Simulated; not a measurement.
EuZn

The calculation's input:

```
crystal:
  lattice:
    - [3.808, 0.0, 0.0]
    - [0.0, 3.808, 0.0]
    - [0.0, 0.0, 3.808]
  atoms:
    - { symbol: Eu, position: [0.0, 0.0, 0.0], spin: 8.5 }
    - { symbol: Zn, position: [0.5, 0.5, 0.5] }
hamiltonian:
  xc: pbe
  pseudopotentials: { kind: paw }
magnetization:
  spin_polarized: true
kpoints:
  mp_grid: { grid: [7, 7, 7] }
scf:
  occupations: { method: fermi_dirac, width: 0.05 }
output:
  forces: true
  stress: true
  eigenvalues: true
  write_density: true
  write_potential: true
  elf: true
  volumetric_format: npy
```

Command:

```sh
dft run input.yaml --threads 2 --pin off --max-ram 5120MiB --backend cpu --events-out ev --progress --plain --runs-dir out
```

Below, planes, directions and counts refer to the conventional cell (a = 3.81 Å, b = 3.81 Å, c = 3.81 Å, α = 90.00°, β = 90.00°, γ = 90.00°).

Space group Pm-3m; no Hubbard U on the f states and no spin–orbit coupling; spin-polarised.

Computed with Kohn-Sham DFT of a periodic cell, PBE, built-in PAW.

Core electrons are frozen (PAW), and the valence fields are smoothed inside the atomic spheres.

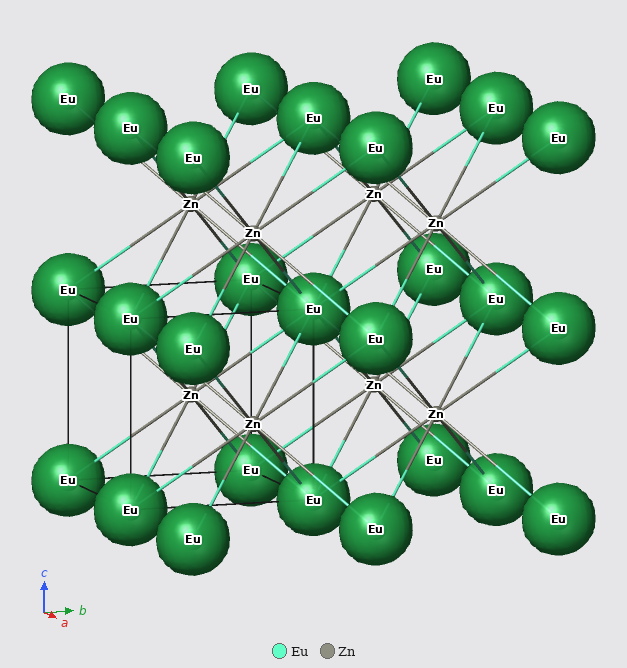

Figure 1. Isosurfaces of the magnetisation density (up minus down) at +0.8 (green) and −0.8 e/Å³ (red), seen slightly off an axis. Sticks mark near contacts.

**Which atoms carry the moments, and with what signs?**

The spin density sits on Eu: +6.8 μB in one cell of 2 atoms: parallel moments, as they must be, since the calculation's own cell holds one magnetic site. The cell of the calculation (2 atoms) carries 7.0 μB of net spin moment. Only one sign reaches the isovalue.

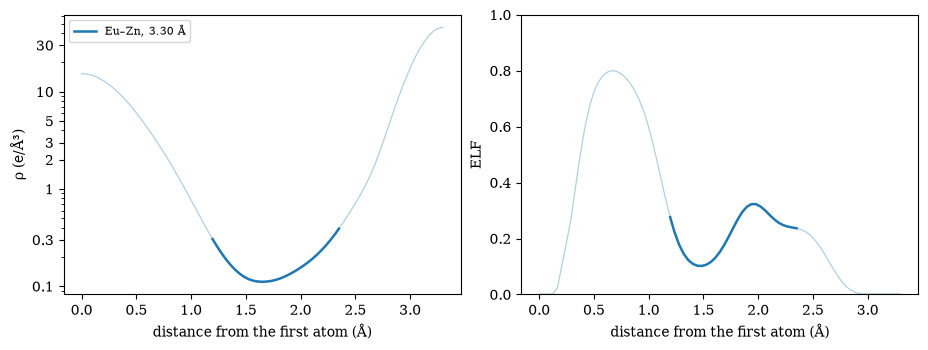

Figure 2. Valence pseudo-density and electron localisation function along straight lines between neighbouring atoms. Thin, pale parts lie inside the atomic spheres.

**What can be read from the curves?**

Eu–Zn (3.30 Å): ρ at the midpoint is about 0.11 e/Å³; the ELF is about 0.15 at the midpoint; no localised pair shows between them.

**Does the calculation make it a metal, or give it a gap?**

It is metallic or semimetallic at this level of theory: no gap opens.

The PBE single point behind this (2 atoms in its input) took 3 s on 2 threads of Arm Neoverse V2, with a peak memory of 0.38 GiB. The host was shared with other jobs. The program was a development build.
